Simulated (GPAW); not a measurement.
# XANES of Ag₂PdO₂ at the Ag L₃ edge

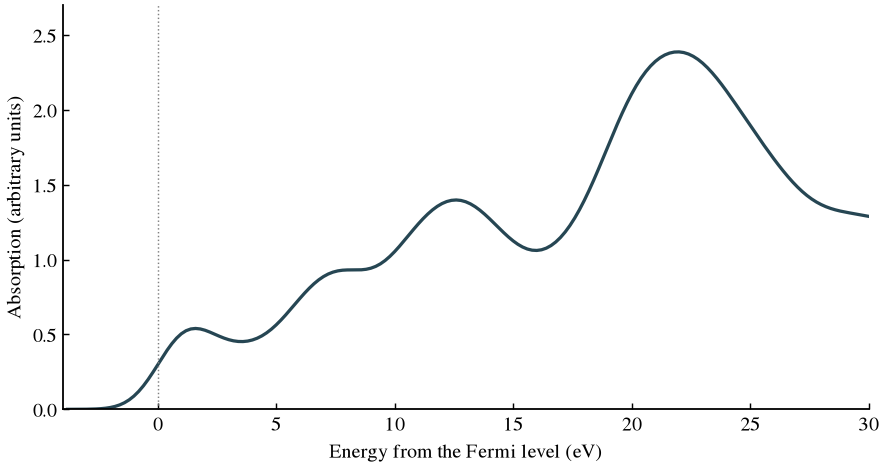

Ag₂PdO₂ in the orthorhombic space group Immm, a = 3.008 Å, b = 4.555 Å and c = 9.898 Å. Nearest to the absorbing atom are two O at 2.28 Å. The Ag L₃ edge was computed with LDA in GPAW, from dipole transitions into the empty bands. One of the 25 atoms of the repeated cell carries a core hole, and the excited electron sits in the lowest empty state. Each line is drawn as a Gaussian of 2.4 eV full width that widens to 3.5 eV at 25 eV.

From a 2p level the dipole rule allows empty d and s states of the Ag atom; the d states dominate as a rule. The strongest maximum lies 21.9 eV above the Fermi level; further maxima stand at 1.6 eV and 12.6 eV (23 % and 59 % of its height). Only the L₃ part is shown: the L₂ edge isn't added. The holes repeat every 7.1 Å, close enough that they may still act on each other.

Measured cost of the runs behind these results (GPAW, LDA, Ag2PdO2, cutoff 500 eV), all on 4 MPI ranks of Arm Neoverse V2, shared host:

| run | atoms | k-mesh | spectrum's k-mesh | empty bands | core hole | wall time |
| --- | --- | --- | --- | --- | --- | --- |
| SCF | 5 | 10×10×10 | – | – | – | 1.7 min |
| core-level spectrum | 25 | 3×3×3 | 3×3×3 | 229 | XCH | 10 min |
